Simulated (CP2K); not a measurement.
**CO2 (carbon dioxide): PM6**

Aim: the vertical ionisation energy of CO2 (carbon dioxide) at PM6, from 2 runs. 

The calculation is run with CP2K 2026.2.

15 further runs of the same task are left out: 11 that didn't finish, 4 set aside as unsound or not needed.

**Measured values to compare with.**

From NIST CCCBDB, for the gas: vertical ionisation energy 13.78 eV.

How close the calculation comes is told below.

**1. The system as given**

CO2 has 3 atoms, charge 0, and is taken as a singlet. SMILES: `O=C=O`. The coordinates come from a PBE0-D4/def2-TZVP relaxation.

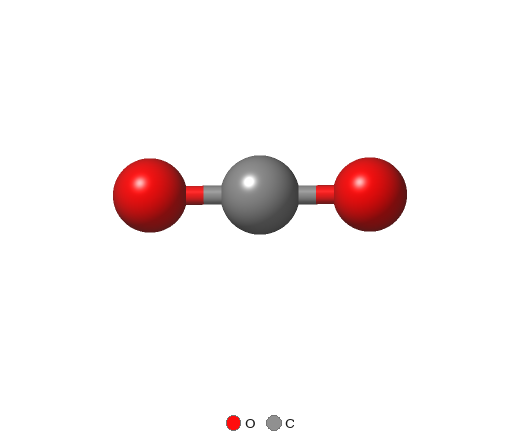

The structure, seen from a chosen angle (oxygen red, carbon grey).

**2. The energy at PM6**

molecule.pdb

```
HETATM    1 O    MOL A   1       0.372  -1.092   0.088  1.00  0.00           O
HETATM    2 C    MOL A   1       0.000   0.000   0.000  1.00  0.00           C
HETATM    3 O    MOL A   1      -0.372   1.092  -0.088  1.00  0.00           O
END
```

molecule.inp

```
&GLOBAL
 PROJECT molecule
 RUN_TYPE ENERGY
 PRINT_LEVEL MEDIUM
&END GLOBAL
&FORCE_EVAL
 METHOD Quickstep
 &DFT
  # Quickstep
  &QS
   METHOD PM6
   EPS_DEFAULT 1.0E-10
   &SE
    &COULOMB
     CUTOFF [angstrom] 50
     RC_RANGE [angstrom] 0
    &END COULOMB
    &EXCHANGE
     CUTOFF [angstrom] 50
     RC_RANGE [angstrom] 0
    &END EXCHANGE
   &END SE
  &END QS
  &POISSON
   PERIODIC NONE
   POISSON_SOLVER ANALYTIC
  &END POISSON
  # self-consistent field
  &SCF
   SCF_GUESS ATOMIC
   EPS_SCF 1.0E-06
   MAX_SCF 150
   ADDED_MOS 8
   &DIAGONALIZATION
    ALGORITHM STANDARD
   &END DIAGONALIZATION
   &MIXING
    METHOD DIRECT_P_MIXING
    ALPHA 0.4
   &END MIXING
  &END SCF
  &PRINT
   &MOMENTS
    PERIODIC F
    REFERENCE COM
    MAX_MOMENT 1
   &END MOMENTS
   &MO ON
    ENERGIES T
    OCCUPATION_NUMBERS T
    NDIGITS 6
    &EACH
     QS_SCF 0
    &END EACH
    ADD_LAST NUMERIC
   &END MO
   &HIRSHFELD OFF
   &END HIRSHFELD
  &END PRINT
 &END DFT
 &SUBSYS
  &CELL
   ABC 16.7 18.2 16.2
   PERIODIC NONE
  &END CELL
  &TOPOLOGY
   COORD_FILE_NAME molecule.pdb
   COORD_FILE_FORMAT PDB
   CONN_FILE_FORMAT OFF
   &CENTER_COORDINATES
   &END CENTER_COORDINATES
  &END TOPOLOGY
 &END SUBSYS
&END FORCE_EVAL
```

On the command line:

```
$ OMP_NUM_THREADS=1 cp2k.psmp -i molecule.inp -o molecule.out
```

Output:

```text
CP2K| version string:                                       CP2K version 2026.2
[...]
 GLOBAL| Method name                                                        CP2K
[...]
 GLOBAL| Run type                                                         ENERGY
[...]
 *** WARNING in qs_environment.F:2210 :: More added MOs requested than     ***
 *** available. The full set of unoccupied MOs will be used. Use           ***
 *** 'ADDED_MOS -1' to always use all available MOs and to get rid of this ***
[...]
                             - Atoms:                                          3
[...]
                             - Spherical basis functions:                     12
[...]
 Number of electrons:                                                         16
[...]
     1 P_Mix/Diag. 0.40E+00    0.0     0.62552576       -22.5332665274 -2.25E+01
[...]
    14 DIIS/Diag.  0.14E-06    0.0     0.00000010       -25.9334766586 -2.01E-12
  *** SCF run converged in    14 steps ***
  Core-core repulsion energy [eV]:                            646.11178711798027
  Core Hamiltonian energy [eV]:                             -1175.34579129087388
  Two-electron integral energy [eV]:                         -352.90356783838610
  Electronic energy [eV]:                                   -1351.79757521006718
  Total energy [eV]:                                         -705.68578809208668
  Atomic reference energy [eV]:                               702.03195214586901
  Heat of formation [kcal/mol]:                               -84.25946528352627
[...]
 SE_DIPOLE| Moment [Debye]          0.00000000      -0.00000000      -0.00000000
 SE_DIPOLE| Derivative [a.u.]       0.00000000       0.00000000       0.00000000
 ENERGY| Total FORCE_EVAL ( QS ) energy [hartree]            -25.933476658595559
[...]
```

Wall time 0.3 s (1 thread of Arm Neoverse V1, shared host).

**3. The doublet cation at the same level**

molecule.pdb is that of step 2.

qs.inp

```
&global
    project_name qs
    run_type ENERGY
    print_level MEDIUM
&end global
&force_eval
    method QS
    &dft
        charge 1
        multiplicity 2
        spin_polarized T
        ! Quickstep
        &qs
            method PM6
            eps_default 1.0E-10
            &se
                &coulomb
                    cutoff [angstrom] 50
                    rc_range [angstrom] 0
                &end coulomb
                &exchange
                    cutoff [angstrom] 50
                    rc_range [angstrom] 0
                &end exchange
            &end se
        &end qs
        ! isolated system
        &poisson
            periodic NONE
            poisson_solver ANALYTIC
        &end poisson
        ! SCF settings
        &scf
            scf_guess ATOMIC
            eps_scf 1.0E-06
            max_scf 150
            added_mos 8
            &diagonalization
                algorithm STANDARD
            &end diagonalization
            &mixing
                method DIRECT_P_MIXING
                alpha 0.4
            &end mixing
        &end scf
        ! extra output
        &print
            &moments
                periodic F
                reference COM
                max_moment 1
            &end moments
            &mo ON
                energies T
                occupation_numbers T
                ndigits 6
                &each
                    qs_scf 0
                &end each
                add_last NUMERIC
            &end mo
            &hirshfeld OFF
            &end hirshfeld
        &end print
    &end dft
    &subsys
        ! box in angstrom
        &cell
            abc 16.7 18.2 16.2
            periodic NONE
        &end cell
        &topology
            coord_file_name molecule.pdb
            coord_file_format PDB
            conn_file_format OFF
            &center_coordinates
            &end center_coordinates
        &end topology
    &end subsys
&end force_eval
```

On the command line:

```
$ OMP_NUM_THREADS=1 cp2k.psmp qs.inp > qs.out
```

Output:

```text
CP2K| version string:                                       CP2K version 2026.2
[...]
 GLOBAL| Method name                                                        CP2K
[...]
 GLOBAL| Run type                                                         ENERGY
[...]
 *** WARNING in qs_environment.F:2191 :: More ADDED_MOs requested for beta ***
 *** spin than available.                                                  ***
 *** WARNING in qs_environment.F:2210 :: More added MOs requested than     ***
 *** available. The full set of unoccupied MOs will be used. Use           ***
 *** 'ADDED_MOS -1' to always use all available MOs and to get rid of this ***
[...]
                             - Atoms:                                          3
[...]
                             - Spherical basis functions:                     12
[...]
 Number of electrons:                                                          8
[...]
     1 P_Mix/Diag. 0.40E+00    0.0     0.32380942       -21.8971907660 -2.19E+01
[...]
    15 DIIS/Diag.  0.23E-06    0.0     0.00000064       -25.4684685671 -4.04E-11
  *** SCF run converged in    15 steps ***
  Core-core repulsion energy [eV]:                            646.11178711798027
  Core Hamiltonian energy [eV]:                             -1100.18374130718303
  Two-electron integral energy [eV]:                         -477.92064045868494
  Electronic energy [eV]:                                   -1339.14406153652544
  Total energy [eV]:                                         -693.03227441854517
  Atomic reference energy [eV]:                               702.03195214586901
  Heat of formation [kcal/mol]:                               207.53751514578548
[...]
 SE_DIPOLE| Moment [Debye]          0.00000000      -0.00000000       0.00000000
 SE_DIPOLE| Derivative [a.u.]       0.00000000       0.00000000       0.00000000
 ENERGY| Total FORCE_EVAL ( QS ) energy [hartree]            -25.468468567120169
[...]
```

It took 0.3 s on 1 thread of Arm Neoverse V1, shared host.

**4. Results**

Level: PM6.

| quantity | value |
| --- | --- |
| singlet CO2: total energy | -25.93348 Eh |
| singlet CO2: dipole moment | 0.00 D |
| singlet CO2: HOMO energy | -13.07 eV |
| singlet CO2: LUMO energy | 0.34 eV |
| singlet CO2: HOMO–LUMO gap | 13.40 eV |
| singlet CO2: heat of formation | -84.3 kcal/mol |
| doublet cation: total energy | -25.46847 Eh |
| doublet cation: HOMO energy (highest over α and β) | -19.53 eV |
| doublet cation: LUMO energy (lowest over α and β) | -12.25 eV |
| doublet cation: heat of formation | 207.5 kcal/mol |
| vertical ionisation energy (to the doublet cation) | 12.654 eV |

**Reading.** The vertical ionisation energy comes to 12.65 eV (1221 kJ/mol). The measured vertical value is 13.78 eV (NIST CCCBDB): this level is 1.13 eV (8 %) too low.
